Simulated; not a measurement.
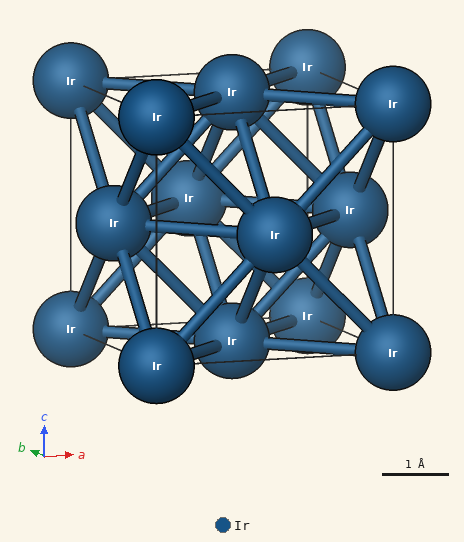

The input geometry (ball-and-stick view of the cell 4 times as large as that of the calculation, set on its symmetry axes, seen slightly off an axis). An atom can appear more than once, as a periodic image. Near neighbours in the periodic cell (some may lie outside the picture): Ir has 12 Ir at 2.71 Å.

## Run report: Ir, geometry relaxation

The run: geometry relaxation of Ir (Fm-3m, 1 atom in the cell). Method and program: DFT PBEsol, scalar-relativistic, plane waves, PAW, PAW set soft_1, no spin polarisation.

The structure derives from an entry of the Crystallography Open Database.

Input:
```yaml
crystal:
  lattice:
    - [0.0, 1.9197, 1.9197]
    - [1.9197, 0.0, 1.9197]
    - [1.9197, 1.9197, 0.0]
  atoms:
    - { symbol: Ir, position: [0.0, 0.0, 0.0] }
basis:
  ecutwfc: 420
kpoints:
  mp_grid: { grid: [18, 18, 18] }
hamiltonian:
  xc: pbesol
  pseudopotentials: { kind: paw, paw: { folder: soft_1 } }
scf:
  occupations: { method: gaussian, width: 0.1 }
output:
  forces: true
  stress: true
  eigenvalues: true
relax:
  adjacent_minimum: "off"
  f_tol: 0.005
  max_steps: 80
  cell: { stress_tol: 0.05 }
```

Hardware: 1 thread of Arm Neoverse V1, 24 GiB of memory available, shared host.

Launch command:
```bash
dft run input.yaml --threads 1 --pin off --max-ram 3072MiB --backend cpu --events-out ev --progress --plain --runs-dir out
```

Output:
```
Warning: [file] the record states the generating functional pbe (its physics header spells it `PBE`), which answers neither for hamiltonian.xc's functional nor for the pbesol family's — results may be inconsistent (PPs are generated against a specific XC)
Engine: dft, aarch64-unknown-linux-gnu
Pseudopotentials: kind: paw
Pseudopotential: Ir, paw, valence charge 17, recommended cutoff 420 eV (normal), [file]
Functional definition: PBEsol
  exchange = pbesol_x
  correlation = pbesol_c
Crystal: 1 atoms, lattice volume = 14.149 Å³
Basis set: ecut = 420 eV, 283 PW (Γ), exchange–correlation on 40×40×40 points (8 copies of the dense FFT grid, shifted against one another)
Bands: 13, of which v1, the nominal top of the filled ones, is band 9 counted from 1 (8 counted from 0)
Symmetry: 48 space group operations
Space group: Fm-3m (ITA 225), of the structure as read, at distance tolerance 2.4e-5 Å
k-points: 195 of 5832
Non-local potential: Ir, projectors of the file, l = 0: 3, l = 1: 2, l = 2: 2, l = 3: 1
PAW form: soft (Blöchl's): semilocal exchange-correlation on the pseudo side does not see the compensation charge
PAW frozen core: Ir, regenerated for the run's functional, and the local potential with it (the file was generated under x = pbe(κ = 0.804, μ = 0.2195149727645171), c = pbe(β = 0.06672455060314922))
PAW one-centre angular grid: Ir, 590 points (default); XC on 64 Gauss nodes
Initial density: superposition of atomic densities (chi_scale 0.1, normalization cell)
Initial wavefunctions: pseudopotential atomic-orbital guess
Functional: x = pbesol(κ = 0.804, μ = 0.12345679012345678), c = pbesol(β = 0.046)
SCF iter   1: F=—  HF=-11800.553137 eV  |F-HF|=—  |Δ(HF+E_count)|=         —  Δρ=5.24e-2  dr2=2.92e-1  ethr=3.10e-3  ⟨swp⟩=5.0  Hψ=13052  notcnv=0
preconditioner: auto → none  [metal: Δε(μ)=0.014 eV  Ē_g=14.154 eV  σ=0.100 eV  W_gap=0.08  n_scr=0 (ndim 8)  ℏωp=29.6 eV  f_vac=0.000  D(μ)=1.01/eV (n_scr^D=14)]
SCF iter   2: F=—  HF=-11800.450608 eV  |F-HF|=—  |Δ(HF+E_count)|=   1.03e-1  Δρ=1.63e-2  dr2=8.21e-3  ethr=1.72e-3  ⟨swp⟩=2.6  Hψ=5544  notcnv=0  defer=79
SCF iter   3: F=—  HF=-11800.447819 eV  |F-HF|=—  |Δ(HF+E_count)|=   2.79e-3  Δρ=7.44e-3  dr2=1.77e-3  ethr=4.83e-5  ⟨swp⟩=1.3  Hψ=2885  notcnv=0  defer=79
SCF iter   4: F=—  HF=-11800.447149 eV  |F-HF|=—  |Δ(HF+E_count)|=   6.70e-4  Δρ=2.04e-4  dr2=1.79e-6  ethr=1.04e-5  ⟨swp⟩=1.0  Hψ=2456  notcnv=0  defer=79
SCF iter   5: F=—  HF=-11800.447145 eV  |F-HF|=—  |Δ(HF+E_count)|=   4.79e-6  Δρ=3.50e-5  dr2=8.12e-8  ethr=5.88e-10  ⟨swp⟩=7.6  Hψ=12891  notcnv=0
SCF iter   6: F=-11800.447145 eV  HF=-11800.447145 eV  |F-HF|=1.60e-10  |Δ(HF+E_count)|=   2.67e-8  Δρ=2.04e-6  dr2=2.78e-10  ethr=4.78e-10  ⟨swp⟩=2.1  Hψ=9074  notcnv=0
SCF 1 converged in 6 iterations: F = -11800.447145 eV  dr2 = 2.78e-10
  greatest PAW one-centre occupation: 1.000 electrons in one spin orbital (limit 2), on the Ir atom at site 0 (counted from 0), in its partial waves of l = 0
relax step   1: F+E_penalty+E_count = -11800.44714465 eV  Δ(F+E_penalty+E_count) = +0.000e0 eV  max|allowed force component| = 0.000e0 eV/Å  Δτ_max = 0.0000 Å  P = -2.776 GPa  Ω = 14.149 Å³  (6 SCF iters, dr2 threshold 1.00e-7 eV, accepted)
Crystal: 1 atoms, lattice volume = 13.859 Å³
Initial density: handed on by an earlier stage of this run
Initial wavefunctions: those handed on with the density
iter 1 solved again at ethr=4.88e-7 eV; its pass at ethr=3.10e-3 eV (dr2=8.30e-5 eV) is discarded
SCF iter   1: F=—  HF=-11800.445100 eV  |F-HF|=—  |Δ(HF+E_count)|=         —  Δρ=8.85e-4  dr2=6.52e-5  ethr=4.88e-7  ⟨swp⟩=2.7  Hψ=18240  notcnv=0
preconditioner: auto → none  [metal: Δε(μ)=0.020 eV  Ē_g=14.470 eV  σ=0.100 eV  W_gap=0.11  n_scr=0 (ndim 8)  ℏωp=29.9 eV  f_vac=0.000  D(μ)=0.97/eV (n_scr^D=14)]
SCF iter   2: F=—  HF=-11800.445097 eV  |F-HF|=—  |Δ(HF+E_count)|=   2.84e-6  Δρ=3.50e-4  dr2=4.42e-6  ethr=3.84e-7  ⟨swp⟩=2.0  Hψ=3307  notcnv=0
SCF iter   3: F=—  HF=-11800.445101 eV  |F-HF|=—  |Δ(HF+E_count)|=   3.74e-6  Δρ=1.27e-4  dr2=6.82e-7  ethr=2.60e-8  ⟨swp⟩=2.1  Hψ=3681  notcnv=0
SCF iter   4: F=-11800.445102 eV  HF=-11800.445102 eV  |F-HF|=9.90e-10  |Δ(HF+E_count)|=   7.32e-7  Δρ=8.52e-6  dr2=3.63e-9  ethr=5.88e-10  ⟨swp⟩=3.0  Hψ=9173  notcnv=0
SCF 2 converged in 4 iterations: F = -11800.445102 eV  dr2 = 3.63e-9
relax step   2: F+E_penalty+E_count = -11800.44510160 eV  Δ(F+E_penalty+E_count) = +2.043e-3 eV  max|allowed force component| = 0.000e0 eV/Å  Δτ_max = 0.0000 Å  P = +5.354 GPa  Ω = 13.859 Å³  energy of the carried Pulay correction = +1.359e-4 eV  (4 SCF iters, dr2 threshold 1.00e-7 eV, rejected (line search))
Crystal: 1 atoms, lattice volume = 14.049 Å³
iter 1 solved again at ethr=8.53e-8 eV; its pass at ethr=3.10e-3 eV (dr2=1.45e-5 eV) is discarded
SCF iter   1: F=—  HF=-11800.448088 eV  |F-HF|=—  |Δ(HF+E_count)|=         —  Δρ=5.77e-4  dr2=2.84e-5  ethr=8.53e-8  ⟨swp⟩=3.2  Hψ=18264  notcnv=0
eigensolver tolerance schedule calibrated: the retry pair's looser diagonalisation under-reported the residual by θ = 0.49 (0.11/decade); ethr = c·dr2/N_el runs at the constant in force after the calibration composes with the one it found (an armed cap, an earlier calibration), c = 8.7e-2
preconditioner: auto → none  [metal: Δε(μ)=0.018 eV  Ē_g=14.305 eV  σ=0.100 eV  W_gap=0.10  n_scr=0 (ndim 8)  ℏωp=29.7 eV  f_vac=0.000  D(μ)=1.00/eV (n_scr^D=14)]
SCF iter   2: F=—  HF=-11800.448087 eV  |F-HF|=—  |Δ(HF+E_count)|=   1.29e-6  Δρ=2.29e-4  dr2=1.94e-6  ethr=8.53e-8  ⟨swp⟩=2.0  Hψ=3431  notcnv=0
SCF iter   3: F=—  HF=-11800.448090 eV  |F-HF|=—  |Δ(HF+E_count)|=   3.09e-6  Δρ=8.28e-5  dr2=2.96e-7  ethr=9.91e-9  ⟨swp⟩=2.1  Hψ=3929  notcnv=0
SCF iter   4: F=—  HF=-11800.448090 eV  |F-HF|=—  |Δ(HF+E_count)|=   3.12e-7  Δρ=5.20e-6  dr2=1.34e-9  ethr=1.51e-9  ⟨swp⟩=2.0  Hψ=3247  notcnv=0
SCF iter   5: F=-11800.448090 eV  HF=-11800.448090 eV  |F-HF|=1.09e-11  |Δ(HF+E_count)|=  8.49e-10  Δρ=3.33e-7  dr2=3.85e-12  ethr=1.00e-12  ⟨swp⟩=4.3  Hψ=11621  notcnv=0
SCF 3 converged in 5 iterations: F = -11800.448090 eV  dr2 = 3.85e-12
relax step   3: F+E_penalty+E_count = -11800.44808998 eV  Δ(F+E_penalty+E_count) = -9.453e-4 eV  max|allowed force component| = 0.000e0 eV/Å  Δτ_max = 0.0000 Å  P = -0.076 GPa  Ω = 14.049 Å³  energy of the carried Pulay correction = +4.672e-5 eV  (5 SCF iters, accepted)
Crystal: 1 atoms, lattice volume = 14.046 Å³
iter 1 solved again at ethr=2.26e-11 eV; its pass at ethr=3.10e-3 eV (dr2=3.85e-9 eV) is discarded
SCF iter   1: F=—  HF=-11800.448092 eV  |F-HF|=—  |Δ(HF+E_count)|=         —  Δρ=8.66e-6  dr2=6.45e-9  ethr=2.26e-11  ⟨swp⟩=3.2  Hψ=17737  notcnv=0
preconditioner: auto → none  [metal: Δε(μ)=0.018 eV  Ē_g=14.307 eV  σ=0.100 eV  W_gap=0.10  n_scr=0 (ndim 8)  ℏωp=29.7 eV  f_vac=0.000  D(μ)=1.00/eV (n_scr^D=14)]
SCF iter   2: F=-11800.448092 eV  HF=-11800.448092 eV  |F-HF|=3.60e-10  |Δ(HF+E_count)|=   2.07e-7  Δρ=3.41e-6  dr2=4.32e-10  ethr=2.26e-11  ⟨swp⟩=3.8  Hψ=6991  notcnv=0
SCF 4 converged in 2 iterations: F = -11800.448092 eV  dr2 = 4.32e-10
relax step   4: F+E_penalty+E_count = -11800.44809194 eV  Δ(F+E_penalty+E_count) = -1.967e-6 eV  max|allowed force component| = 0.000e0 eV/Å  Δτ_max = 0.0000 Å  P = +0.001 GPa  Ω = 14.046 Å³  energy of the carried Pulay correction = +4.804e-5 eV  (2 SCF iters, dr2 threshold 1.45e-8 eV, accepted)
Initial wavefunctions: pseudopotential atomic-orbital guess (no wavefunctions were taken with the density)
iter 1 solved again at ethr=1.01e-7 eV; its pass at ethr=3.10e-3 eV (dr2=1.71e-5 eV) is discarded
SCF iter   1: F=—  HF=-11800.448038 eV  |F-HF|=—  |Δ(HF+E_count)|=         —  Δρ=2.05e-5  dr2=1.13e-8  ethr=1.01e-7  ⟨swp⟩=3.0  Hψ=19860  notcnv=0
SCF iter   2: F=—  HF=-11800.448040 eV  |F-HF|=—  |Δ(HF+E_count)|=   1.45e-6  Δρ=9.48e-6  dr2=2.16e-9  ethr=6.66e-11  ⟨swp⟩=2.2  Hψ=4040  notcnv=0
SCF iter   3: F=—  HF=-11800.448040 eV  |F-HF|=—  |Δ(HF+E_count)|=  6.09e-10  Δρ=1.53e-6  dr2=1.89e-10  ethr=1.27e-11  ⟨swp⟩=2.3  Hψ=3962  notcnv=0
SCF iter   4: F=-11800.448040 eV  HF=-11800.448040 eV  |F-HF|=3.64e-12  |Δ(HF+E_count)|=  3.09e-11  Δρ=3.25e-7  dr2=3.57e-12  ethr=1.00e-12  ⟨swp⟩=3.8  Hψ=11248  notcnv=0
SCF 5 converged in 4 iterations: F = -11800.448040 eV  dr2 = 3.57e-12
relax step   5: F+E_penalty+E_count = -11800.44803953 eV  Δ(F+E_penalty+E_count) = +5.242e-5 eV  max|allowed force component| = 0.000e0 eV/Å  Δτ_max = 0.0000 Å  P = +0.005 GPa  Ω = 14.046 Å³  stress off target by 4.92e-3 GPa  SCF on the basis re-selected at this cell (its energy is not comparable with the rows above)  (4 SCF iters)
```

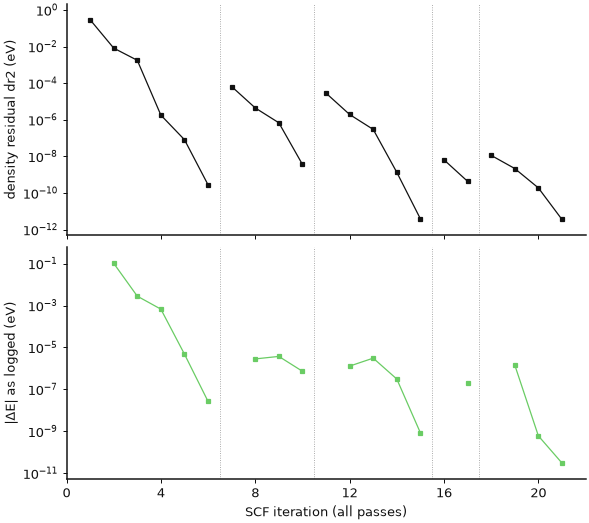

Convergence of the self-consistent field: density residual dr2 and size of the energy change against the SCF iteration. The dotted lines part the SCF passes of the relaxation: geometry steps, rejected trials and re-solves on a re-selected basis. The 5 passes take 2 to 6 iterations each, 21 in all.

```
basis re-selected at this cell: Δ(F+E_penalty+E_count) = +5.242e-5 eV, ΔP = +0.004 GPa vs the last step (what re-selecting the basis moved, of the pressure what is left beyond the Pulay correction that the steps carried, after the strain that the cell walked since its last selection, with what the two solves' SCF thresholds leave and, on support functions, any second-order correction that the steps lacked; it is no measure of the basis error at this ecutwfc). This SCF's stress stands 4.92e-3 GPa from its target on what of the cell is left free (relax.cell.stress_tol is 5.00e-2 GPa) and its largest allowed force component is 0.00e0 eV/Å (relax.f_tol is 5.00e-3 eV/Å): within both
SCF converged after 4 iterations
Free energy (F): -11800.448040 eV
Harris-Foulkes:  -11800.448040 eV  (|F-HF|=3.64e-12)
Internal energy: -11800.443063 eV  (E = F + TS)
E sigma→0 (E₀):  -11800.445551 eV
Entropy (-TS):   -0.004977 eV (-4.977 meV/atom)
Fermi energy:    25.902236 eV
--- Per-component energies (eV) ---
  E_band       = -82.586049
  E_kinetic    = 540.476704
  E_local      = -1091.731163  (includes V_loc(G=0)·N_el)
  E_nonlocal   = 193.045329
  E_hartree    = 407.637493
  E_xc         = -229.368203
  E_vxc        = -256.821789  (∫ρ·V_xc dr)
  E_paw        = -9129.955790  (= ΣΔE_a)
  E_vpaw       = -282.830450  (= ΣTr[D̂ρ^β])
  E_aug_tail   = 0.000361  (compensation charges beyond the density's cutoff)
  E_ewald      = -2490.813142
  E_core_change = 0.265348  (= ΣΔE_core)
  E_smearing   = -0.004977  (= −TS)
  E_closure    = 0.000000  (closes the sum)
  Σ components = -11800.448040   (vs F -11800.448040, Δ=0.00e0)
--- Forces (eV/Å), atoms counted from 1 ---
  atom   1  Ir    -0.00000000    -0.00000000     0.00000000
  max |Σ_I F_I| component: 4.06e-32 eV/Å
--- Stress (GPa, compression-positive) ---
        0.004918      -0.000000      -0.000000
       -0.000000       0.004918      -0.000000
       -0.000000       0.000000       0.004918
  P = ⅓ Tr σ = 0.0049 GPa (0.049 kbar)
--- Band table (eV; the first three rows and the last of 195) ---
  k-point 0: bands = ["-67.1161", "-23.4940", "-23.4940", "-23.4940", "14.6002", "21.9160", "21.9160", "21.9160", "24.6653", "24.6653", "39.4155", "44.9501", "44.9501"]
  k-point 1: bands = ["-67.1140", "-23.5195", "-23.4975", "-23.4975", "14.7398", "21.8399", "21.9766", "21.9766", "24.6246", "24.6246", "39.6586", "44.2964", "45.1829"]
  k-point 2: bands = ["-67.1081", "-23.5927", "-23.5075", "-23.5075", "15.1439", "21.6449", "22.1356", "22.1356", "24.5356", "24.5356", "40.3269", "42.9662", "45.8624"]
  k-point 194: bands = ["-67.0254", "-24.0717", "-23.9908", "-23.8032", "19.4295", "20.4012", "21.4711", "24.1333", "27.3837", "34.0491", "34.2281", "35.5088", "39.2064"]
--- Relaxed structure (4 steps of the walk, 3 accepted, 1 SCFs on fresh bases) ---
  F+E_penalty+E_count = -11800.44803953 eV   max|allowed force component| = 0.000e0 eV/Å   (the final SCF, on the basis selected at the relaxed cell)
  cell:  # Å, volume = 14.0461 Å³
    - [-2.4839938660365997e-34, 1.9150264565215447, 1.9150264565215447]
    - [1.9150264565215447, 2.0381488131582358e-34, 1.9150264565215447]
    - [1.9150264565215447, 1.9150264565215447, -2.7387624676813793e-34]
  atoms:
    - { symbol: Ir, position: [0.0, 0.0, 0.0] }
```

Trajectory as extended XYZ (Å, eV, eV/Å), 5 frames, from step=1 to step=5:
```
1
Lattice="0.0000 1.9197 1.9197 1.9197 0.0000 1.9197 1.9197 1.9197 0.0000" Properties=species:S:1:pos:R:3:forces:R:3 step=1 energy=-11800.44715 pressure_GPa=-2.78
Ir    0.0000    0.0000    0.0000    0.0000   0.0000   0.0000
1
Lattice="0.0000 1.9065 1.9065 1.9065 0.0000 1.9065 1.9065 1.9065 0.0000" Properties=species:S:1:pos:R:3:forces:R:3 step=2 energy=-11800.44510 pressure_GPa=5.35 accepted=F
Ir    0.0000    0.0000    0.0000    0.0000   0.0000   0.0000
1
Lattice="0.0000 1.9152 1.9152 1.9152 0.0000 1.9152 1.9152 1.9152 0.0000" Properties=species:S:1:pos:R:3:forces:R:3 step=3 energy=-11800.44809 pressure_GPa=-0.08
Ir    0.0000    0.0000    0.0000    0.0000   0.0000   0.0000
1
Lattice="0.0000 1.9150 1.9150 1.9150 0.0000 1.9150 1.9150 1.9150 0.0000" Properties=species:S:1:pos:R:3:forces:R:3 step=4 energy=-11800.44809 pressure_GPa=0.00
Ir    0.0000    0.0000    0.0000    0.0000   0.0000   0.0000
1
Lattice="0.0000 1.9150 1.9150 1.9150 0.0000 1.9150 1.9150 1.9150 0.0000" Properties=species:S:1:pos:R:3:forces:R:3 step=5 energy=-11800.44804 pressure_GPa=0.00
Ir    0.0000    0.0000    0.0000    0.0000   0.0000   0.0000
```

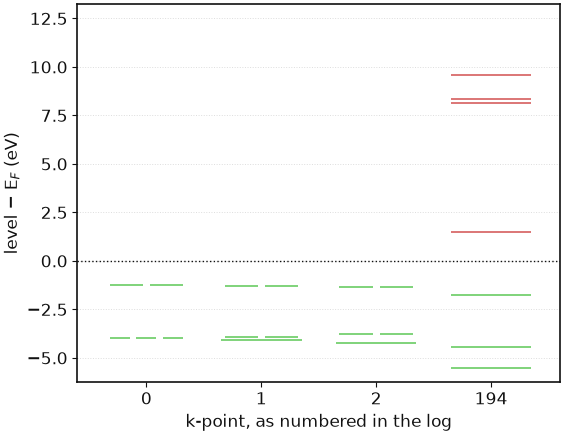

Kohn–Sham levels near the Fermi level (dotted) at the few k-points that the log prints; levels within 0.02 eV of each other stand side by side. The system is metallic on the full mesh.

Results in brief:

```tsv
quantity	value
outcome	converged
space group (tolerance 0.01 Å)	Fm-3m (225)
electrons treated	17
free energy	−11800.4480 eV
Fermi energy	25.902 eV
gap on the k-point mesh	none (metallic)
pressure	0.00 GPa
final volume	14.05 Å³
largest force (length of the vector) at the end	under 0.001 eV/Å
final cell	a = 2.708 Å, b = 2.708 Å, c = 2.708 Å, α = 60.00°, β = 60.00°, γ = 60.00°
wall time	12 s
peak memory	0.3 GiB
```

Remarks:

The program warns: the PAW datasets were made with another functional. Spin–orbit coupling is left out, which matters for Ir.
